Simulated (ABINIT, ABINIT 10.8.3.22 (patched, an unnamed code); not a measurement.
**AlAs (F-43m): bands and cutoff in G0W0 with ABINIT**

Wanted: a converged G0W0 gap of AlAs (F-43m), or an estimate of the limit.

Program: ABINIT 10.8.3.22 (patched build). Level of theory: LDA and many-body steps on it, plane waves. Results are calculated unless marked as measured.

### 1. The starting structure

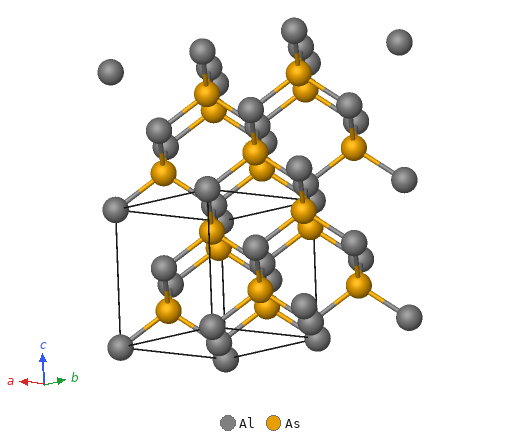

The cell as given, from a free direction (aluminium grey, arsenic orange). 1×2×2 cells are drawn. This picture shows the conventional cell, with its axes. Bonds to atoms that aren't drawn are left out. Some periodic images of atoms are drawn too.

The cell and positions come from the Crystallography Open Database and are kept as given unless a step says otherwise.

### 2. Empty states on the mesh, 4×4×4 mesh, 90 bands

This step: ABINIT 10.8.3.22 (patched build); DFT, LDA, plane waves, norm-conserving pseudopotentials.

The sums over transitions need many empty states on a uniform mesh; this step solves for them.

Contents of run.abi:

```
acell 3*1.0 Angstrom
rprim 
  -0.000000000000 2.830400000000 2.830400000000
  2.830400000000 0.000000000000 2.830400000000
  2.830400000000 2.830400000000 0.000000000000
ntypat 2
znucl 13 33
natom 2
typat 1 2
xred 
  0.000000000000 0.000000000000 0.000000000000
  0.250000000000 0.250000000000 0.250000000000
pp_dirpath "pseudos"
pseudos "Al.upf, As.upf"
ecut 34
ngkpt 4 4 4
nshiftk 1
shiftk 0 0 0
kptopt 1
chksymbreak 0
iscf -2
irdden 1
istwfk *1
nband 90
nbdbuf 8
tolwfr 1e-09
nstep 60
prtvol 0
indata_prefix "in"
outdata_prefix "out"
tmpdata_prefix "tmp"
```

The run is started by

```bash
$ abinit run.abi > log
```

Numbers of over 12 decimals in the logs are rounded to 6 here.

The program printed:

```text
.Version 10.8.3.22 of ABINIT. v10.8.2 released Aug 2026.

 Symmetries : space group F-4 3 m (#216); Bravais cF (face-center cubic)
[... echo of the input left out ...]
== DATASET  1 ==================================================================
-   mpi_nproc: 1, omp_nthreads: -1 (-1 if OMP is not activated)

--- !DatasetInfo
iteration_state: {dtset: 1, }
dimensions: {natom: 2, nkpt: 8, mband: 90, nsppol: 1, nspinor: 1, nspden: 1, mpw: 2914, }
cutoff_energies: {ecut:  34.0, pawecutdg:  -1.0, }
[...]
2.61986    2.75124    2.75124    2.75124    2.75196    2.75196    2.90838    2.90838
   2.90838    2.98024    2.98024    2.98024    2.99050    2.99050    3.04423    3.04423
   3.04426    3.06113
 prteigrs : prtvol=0 or 1, do not print more k-points.

== END DATASET(S) ==============================================================
================================================================================

 -outvars: echo values of variables after computation  --------
            nband          90
             nkpt           8
          spgroup         216
 [... the other variables as echoed above ...]

 Calculation completed.
```

The job ended after 89 s (1 MPI rank of Intel Xeon Platinum 8375C at 2.90GHz (Ice Lake), shared host; peak memory 0.09 GiB).

Numbers from this step:

```
gap                                                           : 1.351 eV
k of the valence top                                          : 0, 0, 0
k of the conduction bottom                                    : 0.5, 0.5, 0
least direct gap                                              : 1.835 eV
k points computed                                             : 8
lowest point of the top converged band, above the valence top : 70.1548 eV
```

On this mesh the gap is 1.351 eV.

The density comes from a self-consistent run that is not shown.

### 3. Screening, 4×4×4 mesh, 18 bands, screening to 62.6 eV

The RPA dielectric matrix is built and inverted for each q.

This step: RPA screening on LDA, plane waves, norm-conserving pseudopotentials.

Changes to run.abi since step 2:

```diff
@@ -20,10 +20,11 @@
 chksymbreak 0
-iscf -2
-irdden 1
 istwfk *1
-nband 90
-nbdbuf 8
-tolwfr 1e-09
-nstep 60
-prtvol 0
+occopt 1
+irdwfk 1
+optdriver 3
+nband 18
+ecuteps 2.3
+inclvkb 2
+awtr 1
+symchi 1
 indata_prefix "in"
```

The run is started by

```bash
$ abinit run.abi > log
```

The program printed:

```text
.Version 10.8.3.22 of ABINIT. v10.8.2 released Aug 2026.

 Symmetries : space group F-4 3 m (#216); Bravais cF (face-center cubic)
[... echo of the input left out ...]
== DATASET  1 ==================================================================
-   mpi_nproc: 1, omp_nthreads: -1 (-1 if OMP is not activated)

--- !DatasetInfo
iteration_state: {dtset: 1, }
dimensions: {natom: 2, nkpt: 8, mband: 18, nsppol: 1, nspinor: 1, nspden: 1, mpw: 2914, }
cutoff_energies: {ecut:  34.0, pawecutdg:  -1.0, }
electrons: {nelect:   1.80000000E+01, charge:   0.00000000E+00, occopt:   1.00000000E+00, tsmear:   1.00000000E-02, }

 SCREENING: Calculation of the susceptibility and dielectric matrices

 Based on a program developped by R.W. Godby, V. Olevano, G. Onida, and L. Reining.
 Incorporated in ABINIT by V. Olevano, G.-M. Rignanese, and M. Torrent.
.Using double precision arithmetic ; gwpc =  8

[... cell and pseudopotentials left out ...]
--------------------------------------------------------------------------------

 ==== K-mesh for the wavefunctions ====
 Number of points in the irreducible wedge :     8
[... list of points left out ...]
 Together with 24 symmetry operations and time-reversal symmetry
 yields    64 points in the full Brillouin Zone.

 ==== Q-mesh for the screening function ====
 Number of points in the irreducible wedge :     8
[... list of points left out ...]
 Together with 24 symmetry operations and time-reversal symmetry
 yields    64 points in the full Brillouin Zone.

 setmesh: FFT mesh size selected  =    25x   25x   25
          total number of points  =        15625

 vcoul_init : cutoff-mode = AUXILIARY_FUNCTION
 q-points for optical limit:   1
     1)      0.000010    0.000020    0.000030

- screening: taking advantage of time-reversal symmetry
- Maximum band index for partially occupied states nbvw = 9
- Remaining bands to be divided among processors   nbcw = 9
- Number of bands treated by each node ~9

 Number of electrons calculated from density =   18.0000; Expected =   18.0000
 average of density, n =  0.058817
 r_s =    1.5952
 omega_plasma =   23.3941 [eV]

 calculating chi0 at frequencies [eV] :
  1    0.000000E+00    0.000000E+00
  2    0.000000E+00    2.339413E+01

--------------------------------------------------------------------------------
  q-point number  1        q = ( 0.000000, 0.000000, 0.000000) [r.l.u.]
--------------------------------------------------------------------------------
[... chi0 elements left out ...]
 For q-point:  0.000010 0.000020 0.000030
  dielectric constant =  15.5542
  dielectric constant without local fields =  17.5015

  Average fulfillment of the sum rule on Im[epsilon] for q-point    1 :     13.84  [%]
[... wings left out ...]
  q-point number  2        q = ( 0.250000, 0.000000, 0.000000) [r.l.u.]
--------------------------------------------------------------------------------
[... chi0 elements left out ...]
  Average fulfillment of the sum rule on Im[epsilon] for q-point    2 :     36.36  [%]

 [... 6 further q-points ...]
```

Run time: 6.4 s. Hardware: 1 MPI rank; peak memory 0.14 GiB.

Numbers from this step:

| Item | Value |
| --- | --- |
| ε∞ with local fields, on this mesh, along the program's q direction | 15.55 |
| the same without local fields | 17.50 |
| plasma frequency | 23.39 eV |
| plane waves in the screening matrix | 59 |

Local fields lower ε∞ by 11 %. On a Γ-centred mesh this coarse the value itself is usually too large, while a short band sum pulls it down.

### 4. 18 bands, 62.6 eV

The self-energy is evaluated for the states that the input lists, and the levels follow from it, in one-shot runs by the linearised quasiparticle equation.

This step: G0W0 on LDA, plane waves, norm-conserving pseudopotentials.

Changes to run.abi since step 3:

```diff
@@ -23,8 +23,17 @@
 irdwfk 1
-optdriver 3
+optdriver 4
 nband 18
+gwcalctyp 0
+ecutsigx 34
+symsigma 1
+nkptgw 2
+kptgw 
+  0.0000000000 0.0000000000 0.0000000000
+  0.5000000000 0.5000000000 0.0000000000
+bdgw 
+  7 13
+  8 11
 ecuteps 2.3
-inclvkb 2
-awtr 1
-symchi 1
+irdscr 1
+ppmodel 1
 indata_prefix "in"
```

The run is started by

```bash
$ abinit run.abi > log
```

The program printed:

```text
.Version 10.8.3.22 of ABINIT. v10.8.2 released Aug 2026.

 Symmetries : space group F-4 3 m (#216); Bravais cF (face-center cubic)
[... echo of the input left out ...]
== DATASET  1 ==================================================================
-   mpi_nproc: 1, omp_nthreads: -1 (-1 if OMP is not activated)

--- !DatasetInfo
iteration_state: {dtset: 1, }
dimensions: {natom: 2, nkpt: 8, mband: 18, nsppol: 1, nspinor: 1, nspden: 1, mpw: 2914, }
cutoff_energies: {ecut:  34.0, pawecutdg:  -1.0, }
electrons: {nelect:   1.80000000E+01, charge:   0.00000000E+00, occopt:   1.00000000E+00, tsmear:   1.00000000E-02, }

 SIGMA: Calculation of the GW corrections

 Based on a program developped by R.W. Godby, V. Olevano, G. Onida, and L. Reining.
 Incorporated in ABINIT by V. Olevano, G.-M. Rignanese, and M. Torrent.
.Using double precision arithmetic ; gwpc =  8

[... cell and pseudopotentials left out ...]
--------------------------------------------------------------------------------

 ==== K-mesh for the wavefunctions ====
 Number of points in the irreducible wedge :     8
[... list of points left out ...]
 Together with 24 symmetry operations and time-reversal symmetry
 yields    64 points in the full Brillouin Zone.

 ==== Q-mesh for screening function ====
 Number of points in the irreducible wedge :     8
[... list of points left out ...]
 Together with 24 symmetry operations and time-reversal symmetry
 yields    64 points in the full Brillouin Zone.

 vcoul_init : cutoff-mode = AUXILIARY_FUNCTION
 q-points for optical limit:   1
     1)      0.000010    0.000020    0.000030
 setmesh: FFT mesh size selected  =    40x   40x   40
          total number of points  =        64000

 Number of electrons calculated from density =   18.0000; Expected =   18.0000
 average of density, n =  0.058817
 r_s =    1.5952
 omega_plasma =   23.3941 [eV]

 === KS Band Gaps ===
  >>>> For spin  1
   Minimum direct gap =   1.8347 [eV], located at k-point      :   0.0000  0.0000  0.0000
   Fundamental gap    =   1.3509 [eV], Top of valence bands at :   0.0000  0.0000  0.0000
                                       Bottom of conduction at :   0.5000  0.5000  0.0000
 SIGMA fundamental parameters:
 PLASMON POLE MODEL  1
 number of plane-waves for SigmaX                 2891
 number of plane-waves for SigmaC and W             59
 number of plane-waves for wavefunctions          2891
 number of bands                                    18
 number of independent spin polarizations            1
 number of spinorial components                      1
 number of k-points in IBZ                           8
 number of q-points in IBZ                           8
 number of symmetry operations                      24
 number of k-points in BZ                           64
 number of q-points in BZ                           64
 number of frequencies for dSigma/dE                 9
 frequency step for dSigma/dE [eV]                0.25
 number of omega for Sigma on real axis              0
 max omega for Sigma on real axis  [eV]           0.00
 zcut for avoiding poles [eV]                     0.10

 EPSILON^-1 parameters (SCR file):
 dimension of the eps^-1 matrix on file             59
 dimension of the eps^-1 matrix used                59
 number of plane-waves for wavefunctions          2891
 number of bands                                    18
 number of q-points in IBZ                           8
 number of frequencies                               2
 number of real frequencies                          1
 number of imag frequencies                          1

 matrix elements of self-energy operator (all in [eV])

 Perturbative Calculation

--- !SelfEnergy_ee
iteration_state: {dtset: 1, }
kpoint     : [   0.000,    0.000,    0.000, ]
spin       : 1
KS_gap     :    1.835
QP_gap     :    2.931
Delta_QP_KS:    1.097
data: !SigmaeeData |
     Band     E0 <VxcDFT>   SigX SigC(E0)      Z dSigC/dE  Sig(E)    E-E0       E
        7   3.709 -12.770 -15.317   2.585   0.795  -0.258 -12.740   0.030   3.739
        8   3.709 -12.770 -15.317   2.585   0.795  -0.258 -12.740   0.030   3.739
        9   3.709 -12.770 -15.317   2.585   0.795  -0.258 -12.740   0.030   3.739
       10   5.544 -11.842  -7.656  -2.780   0.801  -0.248 -10.715   1.127   6.670
       11   7.973  -9.499  -4.835  -3.122   0.796  -0.256  -8.271   1.228   9.201
       12   7.973  -9.499  -4.835  -3.122   0.796  -0.256  -8.271   1.228   9.201
       13   7.973  -9.499  -4.835  -3.122   0.796  -0.256  -8.271   1.228   9.201

--- !SelfEnergy_ee
iteration_state: {dtset: 1, }
kpoint     : [   0.500,    0.500,    0.000, ]
spin       : 1
KS_gap     :    3.523
QP_gap     :    4.592
Delta_QP_KS:    1.068
data: !SigmaeeData |
     Band     E0 <VxcDFT>   SigX SigC(E0)      Z dSigC/dE  Sig(E)    E-E0       E
        8   1.536 -11.442 -14.619   2.961   0.776  -0.288 -11.609  -0.168   1.369
        9   1.536 -11.442 -14.619   2.961   0.776  -0.288 -11.609  -0.168   1.369
       10   5.060  -8.534  -4.576  -2.844   0.809  -0.236  -7.633   0.901   5.961
       11   5.922  -9.156  -5.076  -2.745   0.808  -0.237  -8.076   1.079   7.001

== END DATASET(S) ==============================================================
================================================================================

 -outvars: echo values of variables after computation  --------
           etotal      0.0000000000E+00
            nband          18
             nkpt           8
          spgroup         216
 [... the other variables as echoed above ...]

 Calculation completed.
```

Elapsed: 4 s, on 1 MPI rank; peak memory 0.17 GiB.

Numbers from this step:

```
G0W0 gap on the points computed              : 2.222 eV
starting gap on the mesh                     : 1.351 eV
k of the valence top                         : 0, 0, 0
k of the conduction bottom                   : 0.5, 0.5, 0
Z at the valence top                         : 0.795
Z at the conduction bottom                   : 0.809
least direct G0W0 gap on the computed points : 2.931 eV
```

The gap on the mesh goes from 1.35 eV to 2.22 eV, a correction of +0.87 eV.

### 5. Screening, 4×4×4 mesh, 39 bands, screening to 114.3 eV

This step: RPA screening on LDA, plane waves, norm-conserving pseudopotentials.

Changes to run.abi since step 4:

```diff
@@ -23,17 +23,8 @@
 irdwfk 1
-optdriver 4
-nband 18
-gwcalctyp 0
-ecutsigx 34
-symsigma 1
-nkptgw 2
-kptgw 
-  0.0000000000 0.0000000000 0.0000000000
-  0.5000000000 0.5000000000 0.0000000000
-bdgw 
-  7 13
-  8 11
-ecuteps 2.3
-irdscr 1
-ppmodel 1
+optdriver 3
+nband 39
+ecuteps 4.2
+inclvkb 2
+awtr 1
+symchi 1
 indata_prefix "in"
```

The run is started by

```bash
$ abinit run.abi > log
```

The program printed:

```text
.Version 10.8.3.22 of ABINIT. v10.8.2 released Aug 2026.

 Symmetries : space group F-4 3 m (#216); Bravais cF (face-center cubic)
[... echo of the input left out ...]
== DATASET  1 ==================================================================
-   mpi_nproc: 1, omp_nthreads: -1 (-1 if OMP is not activated)

--- !DatasetInfo
iteration_state: {dtset: 1, }
dimensions: {natom: 2, nkpt: 8, mband: 39, nsppol: 1, nspinor: 1, nspden: 1, mpw: 2914, }
cutoff_energies: {ecut:  34.0, pawecutdg:  -1.0, }
electrons: {nelect:   1.80000000E+01, charge:   0.00000000E+00, occopt:   1.00000000E+00, tsmear:   1.00000000E-02, }

 SCREENING: Calculation of the susceptibility and dielectric matrices

 Based on a program developped by R.W. Godby, V. Olevano, G. Onida, and L. Reining.
 Incorporated in ABINIT by V. Olevano, G.-M. Rignanese, and M. Torrent.
.Using double precision arithmetic ; gwpc =  8

[... cell and pseudopotentials left out ...]
--------------------------------------------------------------------------------

 ==== K-mesh for the wavefunctions ====
 Number of points in the irreducible wedge :     8
[... list of points left out ...]
 Together with 24 symmetry operations and time-reversal symmetry
 yields    64 points in the full Brillouin Zone.

 ==== Q-mesh for the screening function ====
 Number of points in the irreducible wedge :     8
[... list of points left out ...]
 Together with 24 symmetry operations and time-reversal symmetry
 yields    64 points in the full Brillouin Zone.

 setmesh: FFT mesh size selected  =    27x   27x   27
          total number of points  =        19683

 vcoul_init : cutoff-mode = AUXILIARY_FUNCTION
 q-points for optical limit:   1
     1)      0.000010    0.000020    0.000030

- screening: taking advantage of time-reversal symmetry
- Maximum band index for partially occupied states nbvw = 9
- Remaining bands to be divided among processors   nbcw = 30
- Number of bands treated by each node ~30

 Number of electrons calculated from density =   18.0000; Expected =   18.0000
 average of density, n =  0.058817
 r_s =    1.5952
 omega_plasma =   23.3941 [eV]

 calculating chi0 at frequencies [eV] :
  1    0.000000E+00    0.000000E+00
  2    0.000000E+00    2.339413E+01

--------------------------------------------------------------------------------
  q-point number  1        q = ( 0.000000, 0.000000, 0.000000) [r.l.u.]
--------------------------------------------------------------------------------
[... chi0 elements left out ...]
 For q-point:  0.000010 0.000020 0.000030
  dielectric constant =  15.6257
  dielectric constant without local fields =  17.5351

  Average fulfillment of the sum rule on Im[epsilon] for q-point    1 :     37.81  [%]
[... wings left out ...]
  q-point number  2        q = ( 0.250000, 0.000000, 0.000000) [r.l.u.]
--------------------------------------------------------------------------------
[... chi0 elements left out ...]
  Average fulfillment of the sum rule on Im[epsilon] for q-point    2 :     48.57  [%]

 [... 6 further q-points ...]
```

Run time: 16 s. Hardware: 1 MPI rank; peak memory 0.18 GiB.

This step gave:

* ε∞ with local fields, on this mesh, along the program's q direction: 15.63
* the same without local fields: 17.54
* plasma frequency: 23.39 eV
* plane waves in the screening matrix: 137

(Continued in part 2 of 2.)

[Paths, hosts, dates, memory and timing lines, banners, echoed tables and standing remarks are left out of the program output.]

[Logs are printed without paths, hosts, clocks, repeated set-up lines and the standing remarks that a program may print on its own settings, such as how far it seeks lower states.]

[Runs of the session that timed out or met a known fault of the program may be left out.]

[Hosts, paths, dates, database ids (printed as entryN), source tags and the programs' standing remarks are cut or masked in the printed files.]

[G0W0 gaps are taken among the corrected bands and points alone; a level outside them can change the order at an edge.]

[Where the unnamed code stands beside ABINIT at settings called matched, ABINIT's density can come from a denser mesh and the files from another edition; pairs whose starting gaps differed by over 0.03 eV were left out, so agreement reads better than it is.]
